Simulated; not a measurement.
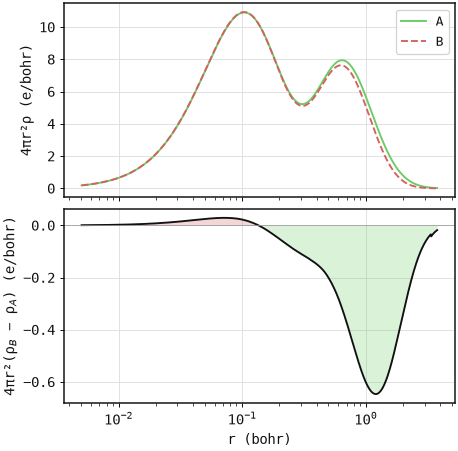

Two charge states of neon were computed: Ne in [He] 2s2 2p6; Ne⁺ in [He] 2s2 2p5 (high spin). Computed with the in-house radial solver: scalar-relativistic Kohn-Sham, SCAN, spin-polarised, spherical densities, finite nucleus.

The plot shows both radial densities and the radial density of run B less that of run A; on the logarithmic r axis, areas aren't charges.

Assign A and B and describe the change of the density.

A is Ne in [He] 2s2 2p6; B is Ne⁺ in [He] 2s2 2p5 (high spin). B holds hardly more charge than A anywhere and 1.0 electrons fewer where it is negative (most at r = 1.2 bohr), a net change of −1. The energy of B less that of A is 22.5 eV.

Cost: of two timed runs behind this, the shorter took 0.09 s of wall time and the longer 0.1 s, on one thread (processor not recorded).
